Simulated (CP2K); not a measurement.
# H2CO (formaldehyde): HF/3-21G

Aim: the energy change on altering one bond length of H2CO (formaldehyde) at HF/3-21G, from 2 runs. 

The calculation is run with CP2K 2026.2.

3 further runs of the same task are left out: 3 that didn't finish.

**What was measured.**

NIST CCCBDB quotes, for the gas: dipole moment 2.33 D.

The runs below are set against these values where they give the same quantity.

## Step 1: Starting point

H2CO: 4 atoms, total charge 0, spin state singlet. As SMILES, `C=O`. The coordinates come from a PBE0-D4/def2-TZVP relaxation.

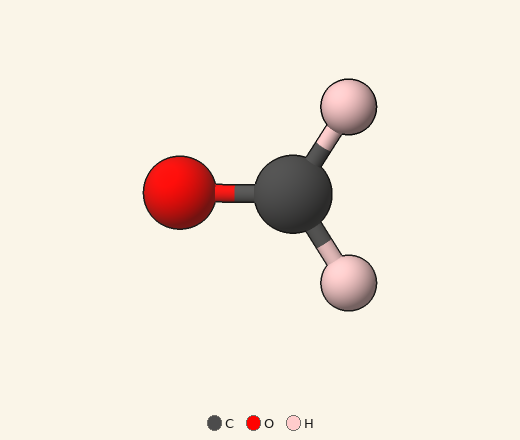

Viewed from a chosen angle; carbon dark grey, oxygen red, hydrogen pink.

## Step 2: A single-point energy at HF/3-21G

The input, qs.inp:

```
&GLOBAL
    PROJECT_NAME qs
    RUN_TYPE ENERGY
    PRINT_LEVEL MEDIUM
&END GLOBAL

&FORCE_EVAL
    METHOD QS
    &DFT
        BASIS_SET_FILE_NAME ./3_21g.basis
        POTENTIAL_FILE_NAME POTENTIAL
        &QS
            METHOD GAPW
            EPS_DEFAULT 1.0E-10
        &END QS
        &MGRID
            CUTOFF 280
            REL_CUTOFF 50
            NGRIDS 4
        &END MGRID
        &POISSON
            PERIODIC NONE
            POISSON_SOLVER MULTIPOLE
        &END POISSON
        &SCF
            SCF_GUESS ATOMIC
            EPS_SCF 1.0E-07
            MAX_SCF 100
            ADDED_MOS 5
            &DIAGONALIZATION
                ALGORITHM STANDARD
            &END DIAGONALIZATION
            &MIXING
                METHOD DIRECT_P_MIXING
                ALPHA 0.4
            &END MIXING
        &END SCF
        &XC
            &XC_FUNCTIONAL NONE
            &END XC_FUNCTIONAL
            &HF
                FRACTION 1
                &SCREENING
                    EPS_SCHWARZ 1.0E-10
                &END SCREENING
                &MEMORY
                    MAX_MEMORY 1050
                &END MEMORY
            &END HF
        &END XC
        &PRINT
            &MOMENTS
                PERIODIC F
                REFERENCE COM
                MAX_MOMENT 1
            &END MOMENTS
            &MO ON
                ENERGIES T
                OCCUPATION_NUMBERS T
                NDIGITS 6
                &EACH
                    QS_SCF 0
                &END EACH
                ADD_LAST NUMERIC
            &END MO
            &LOWDIN ON
            &END LOWDIN
            &HIRSHFELD OFF
            &END HIRSHFELD
        &END PRINT
    &END DFT
    &SUBSYS
        &CELL
            ABC 8.2 8.7 8.6
            PERIODIC NONE
        &END CELL
        &COORD
            C     -0.002800    -0.002200    -0.003300
            O      0.692000     0.544400     0.801300
            H     -0.544800     0.559700    -0.790500
            H     -0.144300    -1.101900    -0.007500
        &END COORD
        &TOPOLOGY
            &CENTER_COORDINATES
            &END CENTER_COORDINATES
        &END TOPOLOGY
        &KIND C
            BASIS_SET 3-21G
            POTENTIAL ALL
            LEBEDEV_GRID 194
            RADIAL_GRID 100
        &END KIND
        &KIND O
            BASIS_SET 3-21G
            POTENTIAL ALL
            LEBEDEV_GRID 194
            RADIAL_GRID 100
        &END KIND
        &KIND H
            BASIS_SET 3-21G
            POTENTIAL ALL
            LEBEDEV_GRID 194
            RADIAL_GRID 100
        &END KIND
    &END SUBSYS
&END FORCE_EVAL
```

On the command line:

```sh
OMP_NUM_THREADS=1 cp2k.psmp -i qs.inp -o qs.out
```

Output:

```text
CP2K| version string:                                       CP2K version 2026.2
[...]
 GLOBAL| Method name                                                        CP2K
[...]
 GLOBAL| Run type                                                         ENERGY
[...]
 DFT| Spin restricted Kohn-Sham (RKS) calculation                            RKS
 DFT| Multiplicity                                                             1
[...]
 DFT| Charge                                                                   0
[...]
 QS| Method:                                                                GAPW
[...]
 QS| Density cutoff [a.u.]:                                                140.0
[...]
 QS| Relative density cutoff [a.u.]:                                        25.0
[...]
                             - Atoms:                                          4
[...]
                             - Spherical basis functions:                     22
[...]
 Number of electrons:                                                         16
[...]
     1 P_Mix/Diag. 0.40E+00    0.4     0.71058477      -113.5574611418 -1.14E+02
[...]
    17 DIIS/Diag.  0.88E-07    0.2     0.00000002      -113.2211794698 -1.99E-13
  *** SCF run converged in    17 steps ***
[...]
  Overlap energy of the core charge distribution:               0.00000381519747
  Self energy of the core charge distribution:               -104.84381476465852
  Core Hamiltonian energy:                                    -12.43860430666354
  Hartree energy:                                              33.32716879174913
  Exchange-correlation energy:                                  0.00000000000000
  Hartree-Fock Exchange energy:                               -14.02351262139022
[...]
                     Mulliken Population Analysis
 #  Atom  Element  Kind  Atomic population                           Net charge
       1     C        1          5.856985                              0.143015
       2     O        2          8.481779                             -0.481779
       3     H        3          0.830748                              0.169252
       4     H        3          0.830488                              0.169512
 # Total charge                             16.000000                 -0.000000
[...]
  Dipole moment [Debye]
    X= -0.1509538E+01 Y= -0.1187958E+01 Z= -0.1746135E+01  Total=      2.5959457
 ENERGY| Total FORCE_EVAL ( QS ) energy [hartree]           -113.221179469762504
[...]
```

It took 4.2 s on 1 thread of Arm Neoverse V1, shared host; peak memory 0.39 GiB.

## Step 3: The distorted shape at the same level

The input, gas.inp:

```
&GLOBAL
   PROJECT_NAME gas
   RUN_TYPE ENERGY
   PRINT_LEVEL MEDIUM
&END GLOBAL
&FORCE_EVAL
   METHOD Quickstep
   &DFT
      BASIS_SET_FILE_NAME ./3_21g.basis
      POTENTIAL_FILE_NAME POTENTIAL
      &QS
         METHOD GAPW
         EPS_DEFAULT 1.0E-10
      &END QS
      ! plane-wave cutoff in Ry
      &MGRID
         CUTOFF 280
         REL_CUTOFF 50
         NGRIDS 4
      &END MGRID
      &POISSON
         PERIODIC NONE
         POISSON_SOLVER MULTIPOLE
      &END POISSON
      ! self-consistent field
      &SCF
         SCF_GUESS ATOMIC
         EPS_SCF 1.0E-07
         MAX_SCF 100
         ADDED_MOS 3
         &DIAGONALIZATION
            ALGORITHM STANDARD
         &END DIAGONALIZATION
         &MIXING
            METHOD DIRECT_P_MIXING
            ALPHA 0.4
         &END MIXING
      &END SCF
      &XC
         &XC_FUNCTIONAL NONE
         &END XC_FUNCTIONAL
         ! exact exchange
         &HF
            FRACTION 1
            &SCREENING
               EPS_SCHWARZ 1.0E-10
            &END SCREENING
            &MEMORY
               MAX_MEMORY 1050
            &END MEMORY
         &END HF
      &END XC
      ! extra output
      &PRINT
         &MOMENTS
            PERIODIC F
            REFERENCE COM
            MAX_MOMENT 1
         &END MOMENTS
         &MO ON
            ENERGIES T
            OCCUPATION_NUMBERS T
            NDIGITS 6
            &EACH
               QS_SCF 0
            &END EACH
            ADD_LAST NUMERIC
         &END MO
         &LOWDIN ON
         &END LOWDIN
         &HIRSHFELD OFF
         &END HIRSHFELD
         &MO_MOLDEN ON
            NDIGITS 8
         &END MO_MOLDEN
      &END PRINT
   &END DFT
   &SUBSYS
      &CELL
         ABC 8.4 8.8 8.8
         PERIODIC NONE
      &END CELL
      &COORD
         C      0.159805    -0.170776     0.232868
         O      0.854605     0.375824     1.037468
         H     -0.544800     0.559700    -0.790500
         H      0.018305    -1.270476     0.228668
      &END COORD
      &TOPOLOGY
         &CENTER_COORDINATES
         &END CENTER_COORDINATES
      &END TOPOLOGY
      &KIND C
         BASIS_SET 3-21G
         POTENTIAL ALL
         LEBEDEV_GRID 194
         RADIAL_GRID 100
      &END KIND
      &KIND O
         BASIS_SET 3-21G
         POTENTIAL ALL
         LEBEDEV_GRID 194
         RADIAL_GRID 100
      &END KIND
      &KIND H
         BASIS_SET 3-21G
         POTENTIAL ALL
         LEBEDEV_GRID 194
         RADIAL_GRID 100
      &END KIND
   &END SUBSYS
&END FORCE_EVAL
```

On the command line:

```sh
OMP_NUM_THREADS=1 cp2k.psmp -i gas.inp > gas.out 2>&1
```

Output:

```text
CP2K| version string:                                       CP2K version 2026.2
[...]
 GLOBAL| Method name                                                        CP2K
[...]
 GLOBAL| Run type                                                         ENERGY
[...]
 DFT| Spin restricted Kohn-Sham (RKS) calculation                            RKS
 DFT| Multiplicity                                                             1
[...]
 DFT| Charge                                                                   0
[...]
 QS| Method:                                                                GAPW
[...]
 QS| Density cutoff [a.u.]:                                                140.0
[...]
 QS| Relative density cutoff [a.u.]:                                        25.0
[...]
                             - Atoms:                                          4
[...]
                             - Spherical basis functions:                     22
[...]
 Number of electrons:                                                         16
[...]
     1 P_Mix/Diag. 0.40E+00    0.4     0.66070087      -113.3601634334 -1.13E+02
[...]
    18 DIIS/Diag.  0.19E-06    0.2     0.00000008      -113.1786343167 -9.95E-14
  *** SCF run converged in    18 steps ***
[...]
  Overlap energy of the core charge distribution:               0.00000327571448
  Self energy of the core charge distribution:               -104.84381476465852
  Core Hamiltonian energy:                                    -12.72455280209837
  Hartree energy:                                              33.57369475034350
  Exchange-correlation energy:                                  0.00000000000000
  Hartree-Fock Exchange energy:                               -13.90674785451997
[...]
                     Mulliken Population Analysis
 #  Atom  Element  Kind  Atomic population                           Net charge
       1     C        1          5.793839                              0.206161
       2     O        2          8.477856                             -0.477856
       3     H        3          0.929577                              0.070423
       4     H        3          0.798728                              0.201272
 # Total charge                             16.000000                  0.000000
[...]
  Dipole moment [Debye]
    X= -0.1294721E+01 Y= -0.1499728E+01 Z= -0.1420277E+01  Total=      2.4377600
 ENERGY| Total FORCE_EVAL ( QS ) energy [hartree]           -113.178634316704731
[...]
```

Wall time 4.2 s (1 thread of Arm Neoverse V1, shared host); peak memory 0.39 GiB.

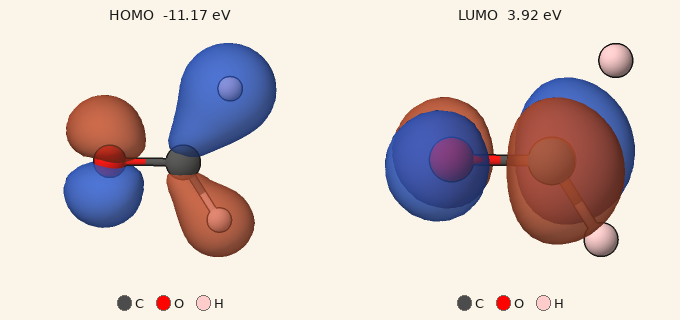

Frontier orbitals of this run, surfaces at ±0.2 Å^-3/2.

## Step 4: Results

Level: HF/3-21G.

| quantity | value |
| --- | --- |
| first shape: total energy | -113.22118 Eh |
| first shape: dipole moment | 2.60 D |
| first shape: HOMO energy | -11.68 eV |
| first shape: LUMO energy | 4.10 eV |
| first shape: HOMO–LUMO gap | 15.78 eV |
| distorted shape: total energy | -113.17863 Eh |
| distorted shape: dipole moment | 2.44 D |
| distorted shape: HOMO energy | -11.17 eV |
| distorted shape: LUMO energy | 3.92 eV |
| distorted shape: HOMO–LUMO gap | 15.09 eV |
| energy change with the C1–H3 bond stretched from 1.109 to 1.441 Å | 1.158 eV |

**Reading.** With the C1–H3 bond stretched from 1.109 to 1.441 Å the energy rises by 1.16 eV (27 kcal/mol). The first shape isn't relaxed at this level, so the change isn't measured from a minimum. The measured dipole moment is 2.33 D (NIST CCCBDB); the computed value is 0.27 D (11 %) too high.
